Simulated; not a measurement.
**MgNH (triplet): SPW92, PBE, revPBE over a scan of the distance N1–Mg2, 6-31G**

Aim: run MgNH (triplet) with these functionals over a scan of the distance N1–Mg2, and hold them against the top wave-function level at the same points.

Method: 6-31G, all electrons in the functionals; program: unnamed code, Gaussian basis.

Plan: SPW92, PBE, revPBE, at 1.535 Å; 1.655 Å; 1.882 Å; 2.084 Å; 2.297 Å; 2.648 Å; 2.984 Å; 3.548 Å; 4.145 Å; 5.162 Å; 6.258 Å.

29 further runs of the same task are left out: 14 for a known fault of the program, 12 that didn't finish, 3 set aside as unsound or not needed. Runs told in other sessions of the task aren't counted.

## 1. The system

The geometry derives from a PBE0/def2-TZVP stationary point (not a proven minimum). One bond is set to the value named and the two fragments are kept rigid.

3 atoms, charge 0, spin multiplicity 3.

Atoms are counted from 1 here; the program's logs count them from 0.

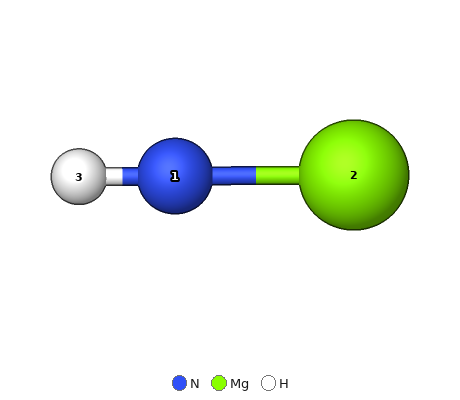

The structure; nitrogen blue, magnesium green, hydrogen white; atoms are numbered from 1 in the order of the file.

No dispersion term is added.

The geometry shown and the zero of energy belong to the point 1.882 Å. The yardstick, FCI, and other wave-function levels (R restricted, U unrestricted, valence and pair active spaces) come from earlier runs.

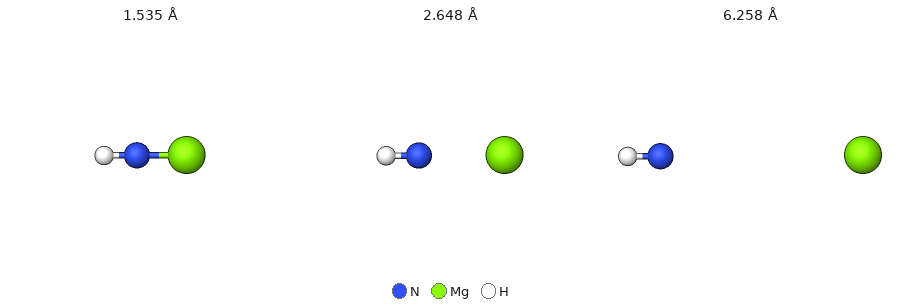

Three points of the scan; sticks are drawn by distance.

## 2. SPW92, 1.535 Å

File in.yaml:

```yaml
crystal:
  periodic: [false, false, false]
  atoms:
    - {symbol: N, position_ang: [0.000000, 0.000000, 0.174667]}
    - {symbol: Mg, position_ang: [0.000000, 0.000000, -1.360333]}
    - {symbol: H, position_ang: [0.000000, 0.000000, 1.185667]}
basis:
  gaussian: {orbitals: 6-31G}
magnetization: {spin_polarized: true, initial_magnetization: 2}
hamiltonian: {xc: {name: SPW92}}
```

Launch:

```sh
$ dft run in.yaml --threads 1 --pin off --events-out ev --progress --plain --max-ram 2393MiB
```

The log of the run, shortened:

```text
Functional definition: SPW92
  name "SPW92"
  cite "Dirac, Proc. Camb. Phil. Soc. 26, 376 (1930) doi:10.1017/S0305004100016108"
  cite "Slater, Phys. Rev. 81, 385 (1951) doi:10.1103/PhysRev.81.385"
  cite "Perdew & Wang, Phys. Rev. B 45, 13244 (1992) doi:10.1103/PhysRevB.45.13244"
[...]
301 factors; integrals over basis functions are off by at most 2.4e-4 eV
[...]
mean field -6906.77323338 eV, -253.8192347476 hartree, gradient 6.6e-5 eV, S^2 2.001299; 2 other end points of the search recorded, 0 dependent functions left out
reference -6906.77326352 eV, -253.8192358555 hartree; 11, 9 occupied and 13, 15 virtual orbitals, 301 factors
Total energy: -6906.77326352 eV, -253.8192358555 hartree
```

Run time: 0.72 s. Hardware: 1 thread of Arm Neoverse V2, shared host.

From the report: ⟨S²⟩ of the determinant 2.001 (pure triplet: 2.00).

## 3. SPW92, 1.655 Å

File in.yaml:

```yaml
crystal:
  periodic: [false, false, false]
  atoms:
    - {symbol: N, position_ang: [0.000000, 0.000000, 0.214667]}
    - {symbol: Mg, position_ang: [0.000000, 0.000000, -1.440333]}
    - {symbol: H, position_ang: [0.000000, 0.000000, 1.225667]}
basis:
  gaussian: {orbitals: 6-31G}
magnetization: {spin_polarized: true, initial_magnetization: 2}
hamiltonian: {xc: {name: SPW92}}
```

Same command.

The log of the run, shortened:

```text
Functional definition: SPW92
  name "SPW92"
  cite "Dirac, Proc. Camb. Phil. Soc. 26, 376 (1930) doi:10.1017/S0305004100016108"
  cite "Slater, Phys. Rev. 81, 385 (1951) doi:10.1103/PhysRev.81.385"
  cite "Perdew & Wang, Phys. Rev. B 45, 13244 (1992) doi:10.1103/PhysRevB.45.13244"
[...]
301 factors; integrals over basis functions are off by at most 2.5e-4 eV
[...]
mean field -6907.92215692 eV, -253.8614569091 hartree, gradient 8.6e-5 eV, S^2 2.001424; 4 other end points of the search recorded, 0 dependent functions left out
reference -6907.92218734 eV, -253.8614580270 hartree; 11, 9 occupied and 13, 15 virtual orbitals, 301 factors
Total energy: -6907.92218734 eV, -253.8614580270 hartree
```

Wall time 0.78 s (1 thread of Arm Neoverse V2, shared host).

From the report: ⟨S²⟩ of the determinant 2.001 (pure triplet: 2.00).

## 4. SPW92, 1.882 Å

File in.yaml:

```yaml
crystal:
  periodic: [false, false, false]
  atoms:
    - {symbol: N, position_ang: [0.000000, 0.000000, 0.290233]}
    - {symbol: Mg, position_ang: [0.000000, 0.000000, -1.591467]}
    - {symbol: H, position_ang: [0.000000, 0.000000, 1.301233]}
basis:
  gaussian: {orbitals: 6-31G}
magnetization: {spin_polarized: true, initial_magnetization: 2}
hamiltonian: {xc: {name: SPW92}}
```

Launched as before.

The log of the run, shortened:

```text
Functional definition: SPW92
  name "SPW92"
  cite "Dirac, Proc. Camb. Phil. Soc. 26, 376 (1930) doi:10.1017/S0305004100016108"
  cite "Slater, Phys. Rev. 81, 385 (1951) doi:10.1103/PhysRev.81.385"
  cite "Perdew & Wang, Phys. Rev. B 45, 13244 (1992) doi:10.1103/PhysRevB.45.13244"
[...]
296 factors; integrals over basis functions are off by at most 2.7e-4 eV
[...]
mean field -6908.52055567 eV, -253.8834476573 hartree, gradient 1.6e-5 eV, S^2 2.001851; 4 other end points of the search recorded, 0 dependent functions left out
reference -6908.52058632 eV, -253.8834487837 hartree; 11, 9 occupied and 13, 15 virtual orbitals, 296 factors
Total energy: -6908.52058632 eV, -253.8834487837 hartree
```

It took 0.84 s on 1 thread of Arm Neoverse V2, shared host.

From the report: ⟨S²⟩ of the determinant 2.002 (pure triplet: 2.00).

## 5. SPW92, 2.084 Å

File in.yaml:

```yaml
crystal:
  periodic: [false, false, false]
  atoms:
    - {symbol: N, position_ang: [0.000000, 0.000000, 0.357667]}
    - {symbol: Mg, position_ang: [0.000000, 0.000000, -1.726333]}
    - {symbol: H, position_ang: [0.000000, 0.000000, 1.368667]}
basis:
  gaussian: {orbitals: 6-31G}
magnetization: {spin_polarized: true, initial_magnetization: 2}
hamiltonian: {xc: {name: SPW92}}
```

Same command.

The log of the run, shortened:

```text
Functional definition: SPW92
  name "SPW92"
  cite "Dirac, Proc. Camb. Phil. Soc. 26, 376 (1930) doi:10.1017/S0305004100016108"
  cite "Slater, Phys. Rev. 81, 385 (1951) doi:10.1103/PhysRev.81.385"
  cite "Perdew & Wang, Phys. Rev. B 45, 13244 (1992) doi:10.1103/PhysRevB.45.13244"
[...]
296 factors; integrals over basis functions are off by at most 2.8e-4 eV
[...]
mean field -6908.26104669 eV, -253.8739108783 hartree, gradient 1.0e-5 eV, S^2 2.002552; 5 other end points of the search recorded, 0 dependent functions left out
reference -6908.26107733 eV, -253.8739120042 hartree; 11, 9 occupied and 13, 15 virtual orbitals, 296 factors
Total energy: -6908.26107733 eV, -253.8739120042 hartree
```

It took 0.93 s on 1 thread of Arm Neoverse V2, shared host.

From the report: ⟨S²⟩ of the determinant 2.003 (pure triplet: 2.00).

From 1.882 Å: +6.0 kcal/mol.

## 6. SPW92, 2.297 Å

File in.yaml:

```yaml
crystal:
  periodic: [false, false, false]
  atoms:
    - {symbol: N, position_ang: [0.000000, 0.000000, 0.428667]}
    - {symbol: Mg, position_ang: [0.000000, 0.000000, -1.868333]}
    - {symbol: H, position_ang: [0.000000, 0.000000, 1.439667]}
basis:
  gaussian: {orbitals: 6-31G}
magnetization: {spin_polarized: true, initial_magnetization: 2}
hamiltonian: {xc: {name: SPW92}}
```

Same command.

The log of the run, shortened:

```text
Functional definition: SPW92
  name "SPW92"
  cite "Dirac, Proc. Camb. Phil. Soc. 26, 376 (1930) doi:10.1017/S0305004100016108"
  cite "Slater, Phys. Rev. 81, 385 (1951) doi:10.1103/PhysRev.81.385"
  cite "Perdew & Wang, Phys. Rev. B 45, 13244 (1992) doi:10.1103/PhysRevB.45.13244"
[...]
296 factors; integrals over basis functions are off by at most 3.0e-4 eV
[...]
mean field -6907.75500778 eV, -253.8553142914 hartree, gradient 2.2e-5 eV, S^2 2.015324; 12 other end points of the search recorded, 0 dependent functions left out
reference -6907.75503830 eV, -253.8553154130 hartree; 11, 9 occupied and 13, 15 virtual orbitals, 296 factors
Total energy: -6907.75503830 eV, -253.8553154130 hartree
```

It took 1.5 s on 1 thread of Arm Neoverse V2, shared host.

From the report: ⟨S²⟩ of the determinant 2.015 (pure triplet: 2.00).

From 1.882 Å: +17.7 kcal/mol.

## 7. SPW92, 2.648 Å

File in.yaml:

```yaml
crystal:
  periodic: [false, false, false]
  atoms:
    - {symbol: N, position_ang: [0.000000, 0.000000, 0.545667]}
    - {symbol: Mg, position_ang: [0.000000, 0.000000, -2.102333]}
    - {symbol: H, position_ang: [0.000000, 0.000000, 1.556667]}
basis:
  gaussian: {orbitals: 6-31G}
magnetization: {spin_polarized: true, initial_magnetization: 2}
hamiltonian: {xc: {name: SPW92}}
```

The command is unchanged.

The log of the run, shortened:

```text
Functional definition: SPW92
  name "SPW92"
  cite "Dirac, Proc. Camb. Phil. Soc. 26, 376 (1930) doi:10.1017/S0305004100016108"
  cite "Slater, Phys. Rev. 81, 385 (1951) doi:10.1103/PhysRev.81.385"
  cite "Perdew & Wang, Phys. Rev. B 45, 13244 (1992) doi:10.1103/PhysRevB.45.13244"
[...]
296 factors; integrals over basis functions are off by at most 3.4e-4 eV
[...]
mean field -6907.24338609 eV, -253.8365125410 hartree, gradient 1.4e-5 eV, S^2 2.015284; 15 other end points of the search recorded, 0 dependent functions left out
reference -6907.24341530 eV, -253.8365136144 hartree; 11, 9 occupied and 13, 15 virtual orbitals, 296 factors
Total energy: -6907.24341530 eV, -253.8365136144 hartree
```

It took 2.1 s on 1 thread of Arm Neoverse V2, shared host.

From the report: ⟨S²⟩ of the determinant 2.015 (pure triplet: 2.00).

From 1.882 Å: +29.5 kcal/mol.

## 8. SPW92, 2.984 Å

File in.yaml:

```yaml
crystal:
  periodic: [false, false, false]
  atoms:
    - {symbol: N, position_ang: [0.000000, 0.000000, 0.657667]}
    - {symbol: Mg, position_ang: [0.000000, 0.000000, -2.326333]}
    - {symbol: H, position_ang: [0.000000, 0.000000, 1.668667]}
basis:
  gaussian: {orbitals: 6-31G}
magnetization: {spin_polarized: true, initial_magnetization: 2}
hamiltonian: {xc: {name: SPW92}}
```

The command is unchanged.

The log of the run, shortened:

```text
Functional definition: SPW92
  name "SPW92"
  cite "Dirac, Proc. Camb. Phil. Soc. 26, 376 (1930) doi:10.1017/S0305004100016108"
  cite "Slater, Phys. Rev. 81, 385 (1951) doi:10.1103/PhysRev.81.385"
  cite "Perdew & Wang, Phys. Rev. B 45, 13244 (1992) doi:10.1103/PhysRevB.45.13244"
[...]
296 factors; integrals over basis functions are off by at most 3.7e-4 eV
[...]
mean field -6907.04278998 eV, -253.8291407701 hartree, gradient 6.0e-5 eV, S^2 2.008592; 16 other end points of the search recorded, 0 dependent functions left out
reference -6907.04281844 eV, -253.8291418158 hartree; 11, 9 occupied and 13, 15 virtual orbitals, 296 factors
Total energy: -6907.04281844 eV, -253.8291418158 hartree
```

Run time: 2.4 s. Hardware: 1 thread of Arm Neoverse V2, shared host.

From the report: ⟨S²⟩ of the determinant 2.009 (pure triplet: 2.00).

From 1.882 Å: +34.1 kcal/mol.

## 9. SPW92, 3.548 Å

File in.yaml:

```yaml
crystal:
  periodic: [false, false, false]
  atoms:
    - {symbol: N, position_ang: [0.000000, 0.000000, 0.845667]}
    - {symbol: Mg, position_ang: [0.000000, 0.000000, -2.702333]}
    - {symbol: H, position_ang: [0.000000, 0.000000, 1.856667]}
basis:
  gaussian: {orbitals: 6-31G}
magnetization: {spin_polarized: true, initial_magnetization: 2}
hamiltonian: {xc: {name: SPW92}}
```

Same command.

The log of the run, shortened:

```text
Functional definition: SPW92
  name "SPW92"
  cite "Dirac, Proc. Camb. Phil. Soc. 26, 376 (1930) doi:10.1017/S0305004100016108"
  cite "Slater, Phys. Rev. 81, 385 (1951) doi:10.1103/PhysRev.81.385"
  cite "Perdew & Wang, Phys. Rev. B 45, 13244 (1992) doi:10.1103/PhysRevB.45.13244"
[...]
296 factors; integrals over basis functions are off by at most 3.8e-4 eV
[...]
mean field -6906.92504536 eV, -253.8248137350 hartree, gradient 5.9e-6 eV, S^2 2.005341; 13 other end points of the search recorded, 0 dependent functions left out
reference -6906.92507533 eV, -253.8248148365 hartree; 11, 9 occupied and 13, 15 virtual orbitals, 296 factors
Total energy: -6906.92507533 eV, -253.8248148365 hartree
```

Wall time 1.9 s (1 thread of Arm Neoverse V2, shared host).

From the report: ⟨S²⟩ of the determinant 2.005 (pure triplet: 2.00).

From 1.882 Å: +36.8 kcal/mol.

## 10. SPW92, 4.145 Å

File in.yaml:

```yaml
crystal:
  periodic: [false, false, false]
  atoms:
    - {symbol: N, position_ang: [0.000000, 0.000000, 1.044667]}
    - {symbol: Mg, position_ang: [0.000000, 0.000000, -3.100333]}
    - {symbol: H, position_ang: [0.000000, 0.000000, 2.055667]}
basis:
  gaussian: {orbitals: 6-31G}
magnetization: {spin_polarized: true, initial_magnetization: 2}
hamiltonian: {xc: {name: SPW92}}
```

Same command.

The log of the run, shortened:

```text
Functional definition: SPW92
  name "SPW92"
  cite "Dirac, Proc. Camb. Phil. Soc. 26, 376 (1930) doi:10.1017/S0305004100016108"
  cite "Slater, Phys. Rev. 81, 385 (1951) doi:10.1103/PhysRev.81.385"
  cite "Perdew & Wang, Phys. Rev. B 45, 13244 (1992) doi:10.1103/PhysRevB.45.13244"
[...]
296 factors; integrals over basis functions are off by at most 3.9e-4 eV
[...]
mean field -6906.87342718 eV, -253.8229168019 hartree, gradient 3.4e-6 eV, S^2 2.004631; 5 other end points of the search recorded, 0 dependent functions left out
reference -6906.87345799 eV, -253.8229179342 hartree; 11, 9 occupied and 13, 15 virtual orbitals, 296 factors
Total energy: -6906.87345799 eV, -253.8229179342 hartree
```

It took 1.3 s on 1 thread of Arm Neoverse V2, shared host.

From the report: ⟨S²⟩ of the determinant 2.005 (pure triplet: 2.00).

From 1.882 Å: +38.0 kcal/mol.

## 11. SPW92, 5.162 Å

File in.yaml:

```yaml
crystal:
  periodic: [false, false, false]
  atoms:
    - {symbol: N, position_ang: [0.000000, 0.000000, 1.383667]}
    - {symbol: Mg, position_ang: [0.000000, 0.000000, -3.778333]}
    - {symbol: H, position_ang: [0.000000, 0.000000, 2.394667]}
basis:
  gaussian: {orbitals: 6-31G}
magnetization: {spin_polarized: true, initial_magnetization: 2}
hamiltonian: {xc: {name: SPW92}}
```

Same command.

The log of the run, shortened:

```text
Functional definition: SPW92
  name "SPW92"
  cite "Dirac, Proc. Camb. Phil. Soc. 26, 376 (1930) doi:10.1017/S0305004100016108"
  cite "Slater, Phys. Rev. 81, 385 (1951) doi:10.1103/PhysRev.81.385"
  cite "Perdew & Wang, Phys. Rev. B 45, 13244 (1992) doi:10.1103/PhysRevB.45.13244"
[...]
296 factors; integrals over basis functions are off by at most 3.9e-4 eV
[...]
mean field -6906.82507431 eV, -253.8211398667 hartree, gradient 7.1e-6 eV, S^2 2.004165; 4 other end points of the search recorded, 0 dependent functions left out
reference -6906.82510506 eV, -253.8211409967 hartree; 11, 9 occupied and 13, 15 virtual orbitals, 296 factors
Total energy: -6906.82510506 eV, -253.8211409967 hartree
```

Wall time 1 s (1 thread of Arm Neoverse V2, shared host).

From the report: ⟨S²⟩ of the determinant 2.004 (pure triplet: 2.00).

From 1.882 Å: +39.1 kcal/mol.

## 12. SPW92, 6.258 Å

File in.yaml:

```yaml
crystal:
  periodic: [false, false, false]
  atoms:
    - {symbol: N, position_ang: [0.000000, 0.000000, 1.749000]}
    - {symbol: Mg, position_ang: [0.000000, 0.000000, -4.509000]}
    - {symbol: H, position_ang: [0.000000, 0.000000, 2.760000]}
basis:
  gaussian: {orbitals: 6-31G}
magnetization: {spin_polarized: true, initial_magnetization: 2}
hamiltonian: {xc: {name: SPW92}}
```

Same command.

The log of the run, shortened:

```text
Functional definition: SPW92
  name "SPW92"
  cite "Dirac, Proc. Camb. Phil. Soc. 26, 376 (1930) doi:10.1017/S0305004100016108"
  cite "Slater, Phys. Rev. 81, 385 (1951) doi:10.1103/PhysRev.81.385"
  cite "Perdew & Wang, Phys. Rev. B 45, 13244 (1992) doi:10.1103/PhysRevB.45.13244"
[...]
296 factors; integrals over basis functions are off by at most 4.0e-4 eV
[...]
mean field -6906.80558751 eV, -253.8204237399 hartree, gradient 1.5e-5 eV, S^2 2.003982; 4 other end points of the search recorded, 0 dependent functions left out
reference -6906.80561923 eV, -253.8204249058 hartree; 11, 9 occupied and 13, 15 virtual orbitals, 296 factors
Total energy: -6906.80561923 eV, -253.8204249058 hartree
```

Wall time 1.1 s (1 thread of Arm Neoverse V2, shared host).

From the report: ⟨S²⟩ of the determinant 2.004 (pure triplet: 2.00).

From 1.882 Å: +39.5 kcal/mol.

[end of part 1 of 3]
